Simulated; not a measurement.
# PbS: single-point calculation

The run: single-point calculation of PbS (2 atoms in the cell). Method and program: DFT, PBEsol, plane waves, PAW, no spin polarisation.

The structure derives from an entry of the Crystallography Open Database. The geometry comes from this level: r2scan-rvv10. It belongs to a series of runs on one base structure; here: basis.ecutwfc = 250.

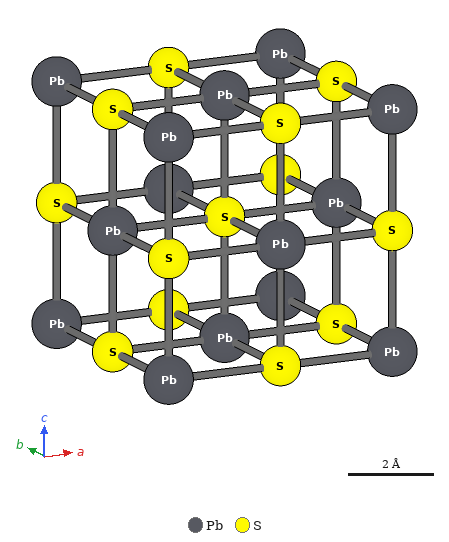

**Figure 1.** The structure (ball-and-stick view of the cell 4 times as large as that of the calculation, set on its symmetry axes, seen at an oblique angle). An atom can appear more than once, as a periodic image. Near neighbours in the periodic cell (some may lie outside the picture): Pb has 6 S at 2.97 Å; S has 6 Pb at 2.97 Å.

The input:
```yaml
crystal:
  lattice:
    - [0.0, 2.9705683269, 2.9705683269]
    - [2.9705683269, 0.0, 2.9705683269]
    - [2.9705683269, 2.9705683269, 0.0]
  atoms:
    - { symbol: Pb, position: [0.0, 0.0, 0.0] }
    - { symbol: S, position: [0.5, 0.5, 0.5] }
kpoints:
  mp_grid: { grid: [6, 6, 6] }
hamiltonian:
  xc: pbesol
scf:
  occupations: { method: fixed }
  n_extra_bands: 4
output:
  forces: true
  stress: true
  eigenvalues: true
basis:
  ecutwfc: 250
```

Run on 4 threads of Arm Neoverse N1, 112 GiB of memory available, shared host.

Launched with:
```bash
dft run input.yaml --threads 4 --pin off --max-ram 3686MiB --backend cpu --events-out ev --progress --plain --runs-dir out
```

What the program printed:
```
Warning: basis.ecutwfc = 250 eV is below the records' recommended 420 eV, and the density's cutoff is lower with it unless basis.ecutrho_ratio is high enough to keep the records' density cutoff: compare with a run at a higher cutoff
scf.n_extra_bands = 4 over 10 filled bands (N_el = 20.0): the run solves 14 bands
Engine: dft, aarch64-unknown-linux-gnu
Pseudopotentials: kind: paw
Pseudopotential: Pb, paw, valence charge 14, recommended cutoff 420 eV (normal), Pb.paw
Pseudopotential: S, paw, valence charge 6, recommended cutoff 420 eV (normal), S.paw
Functional definition: PBEsol
  exchange = pbesol_x
  correlation = pbesol_c
Crystal: 2 atoms, lattice volume = 52.426 Å³
Basis set: ecut = 250 eV, 459 PW (Γ), exchange–correlation on 48×48×48 points (8 copies of the dense FFT grid, shifted against one another)
Bands: 14, of which v1, the nominal top of the filled ones, is band 10 counted from 1 (9 counted from 0)
Symmetry: 48 space group operations
Space group: Fm-3m (ITA 225), of the structure as read, at distance tolerance 3.7e-5 Å
k-points: 16 of 216
Non-local potential: Pb, projectors of the file, l = 0: 2, l = 1: 2, l = 2: 2, l = 3: 2
Non-local potential: S, projectors of the file, l = 0: 2, l = 1: 2, l = 2: 2
PAW form: soft (Blöchl's): semilocal exchange-correlation on the pseudo side does not see the compensation charge
PAW frozen core: Pb, regenerated for the run's functional, and the local potential with it (the file was generated under x = pbe(κ = 0.804, μ = 0.2195149727645171), c = pbe(β = 0.06672455060314922))
PAW frozen core: S, regenerated for the run's functional, and the local potential with it (the file was generated under x = pbe(κ = 0.804, μ = 0.2195149727645171), c = pbe(β = 0.06672455060314922))
PAW one-centre angular grid: Pb, 590 points (default); XC on 64 Gauss nodes
PAW one-centre angular grid: S, 110 points (default); XC on 64 Gauss nodes
Initial density: superposition of atomic densities (neutral atoms: chi_scale 0, normalization atom), corrected by the library's trained network
Initial wavefunctions: pseudopotential atomic-orbital guess
Functional: x = pbesol(κ = 0.804, μ = 0.12345679012345678), c = pbesol(β = 0.046)
SCF iter   1: F=—  HF=-12640.293758 eV  |F-HF|=—  |Δ(HF+E_count)|=         —  Δρ=1.36e-2  dr2=5.19e-2  ethr=1.77e-3  ⟨swp⟩=4.8  Hψ=1055  notcnv=0  defer=14
preconditioner: auto → none  [insulator: Δε(μ)=0.254 eV  Ē_g=15.348 eV  n_scr=14 (ndim 8)  ℏωp=22.9 eV  f_vac=0.000  ε∞_Penn≈3.2]
SCF iter   2: F=—  HF=-12640.271925 eV  |F-HF|=—  |Δ(HF+E_count)|=   2.18e-2  Δρ=4.60e-3  dr2=3.40e-3  ethr=2.59e-4  ⟨swp⟩=2.1  Hψ=537  notcnv=0  defer=27
SCF iter   3: F=—  HF=-12640.272252 eV  |F-HF|=—  |Δ(HF+E_count)|=   3.26e-4  Δρ=1.47e-3  dr2=8.41e-4  ethr=1.70e-5  ⟨swp⟩=2.2  Hψ=425  notcnv=0  defer=27
SCF iter   4: F=—  HF=-12640.272204 eV  |F-HF|=—  |Δ(HF+E_count)|=   4.72e-5  Δρ=6.54e-4  dr2=1.13e-4  ethr=4.20e-6  ⟨swp⟩=2.0  Hψ=325  notcnv=0  defer=27
SCF iter   5: F=—  HF=-12640.272222 eV  |F-HF|=—  |Δ(HF+E_count)|=   1.73e-5  Δρ=1.10e-4  dr2=2.33e-6  ethr=5.65e-7  ⟨swp⟩=2.1  Hψ=273  notcnv=0  defer=3
SCF iter   6: F=—  HF=-12640.272202 eV  |F-HF|=—  |Δ(HF+E_count)|=   1.99e-5  Δρ=1.61e-5  dr2=1.07e-7  ethr=1.17e-8  ⟨swp⟩=2.5  Hψ=341  notcnv=0  defer=2
SCF iter   7: F=-12640.272202 eV  HF=-12640.272202 eV  |F-HF|=8.91e-11  |Δ(HF+E_count)|=   9.93e-9  Δρ=7.91e-7  dr2=1.21e-10  ethr=5.00e-10  ⟨swp⟩=5.6  Hψ=1048  notcnv=0
SCF 1 converged in 7 iterations: F = -12640.272202 eV  dr2 = 1.21e-10
  greatest PAW one-centre occupation: 0.995 electrons in one spin orbital (limit 2), on the Pb atom at site 0 (counted from 0), in its partial waves of l = 2
SCF converged after 7 iterations
Free energy (F): -12640.272202 eV
Harris-Foulkes:  -12640.272202 eV  (|F-HF|=8.91e-11)
Internal energy: -12640.272202 eV  (E = F + TS)
E sigma→0 (E₀):  -12640.272202 eV
Fermi energy:    8.221756 eV
--- Per-component energies (eV) ---
  E_band       = -60.106911
  E_kinetic    = 398.146100
  E_local      = -1224.396828  (includes V_loc(G=0)·N_el)
  E_nonlocal   = 374.817539
  E_hartree    = 472.688848
  E_xc         = -316.665719
  E_vxc        = -221.782825  (∫ρ·V_xc dr)
  E_paw        = -10834.084995  (= ΣΔE_a)
  E_vpaw       = -332.269047  (= ΣTr[D̂ρ^β])
  E_aug_tail   = 0.000493  (compensation charges beyond the density's cutoff)
  E_ewald      = -1510.901706
  E_core_change = 0.124066  (= ΣΔE_core)
  E_smearing   = -0.000000  (= −TS)
  E_closure    = -0.000000  (closes the sum)
  Σ components = -12640.272202   (vs F -12640.272202, Δ=0.00e0)
--- Forces (eV/Å), atoms counted from 1 ---
  atom   1  Pb    -0.00000000     0.00000000    -0.00000000
  atom   2  S      0.00000000    -0.00000000     0.00000000
  max |Σ_I F_I| component: 2.83e-30 eV/Å
--- Stress (GPa, compression-positive) ---
       -1.339463      -0.000000       0.000000
       -0.000000      -1.339463       0.000000
        0.000000       0.000000      -1.339463
  P = ⅓ Tr σ = -1.3395 GPa (-13.395 kbar)
--- Band table (eV; the first three rows and the last of 16) ---
  k-point 0: bands = ["-8.6535", "-8.6535", "-8.6535", "-8.6372", "-8.6372", "-5.3053", "2.1829", "6.1023", "6.1023", "6.1023", "13.4837", "13.4837", "13.4837", "14.8705"]
  k-point 1: bands = ["-8.6849", "-8.6849", "-8.6779", "-8.6587", "-8.6587", "-5.0695", "1.4263", "6.1753", "6.1753", "6.6368", "11.6040", "12.2287", "12.2287", "14.7991"]
  k-point 2: bands = ["-8.6928", "-8.6928", "-8.6752", "-8.6303", "-8.6303", "-4.4640", "0.0847", "6.3632", "6.3632", "7.4997", "9.6567", "10.7759", "10.7759", "15.4745"]
  k-point 15: bands = ["-8.7883", "-8.6928", "-8.6430", "-8.6278", "-8.6072", "-3.5845", "0.4064", "3.4113", "4.2805", "6.4502", "11.3853", "12.4199", "13.2963", "15.0711"]
```

Summary:

```csv
quantity,value
outcome,converged
space group (tolerance 0.01 Å),Fm-3m (225)
electrons treated,20
free energy,−12640.2722 eV
Fermi energy,8.222 eV
gap on the k-point mesh,0.33 eV
pressure,−1.34 GPa
largest force (length of the vector),under 0.001 eV/Å
wall time,0.6 s (CPU time 1.3 s)
peak memory,0.27 GiB
```

Settings chosen away from the usual ones: basis.ecutwfc = 250. Warnings of the run: the cutoff is below the recommended one. Spin–orbit coupling is left out, which matters for Pb.
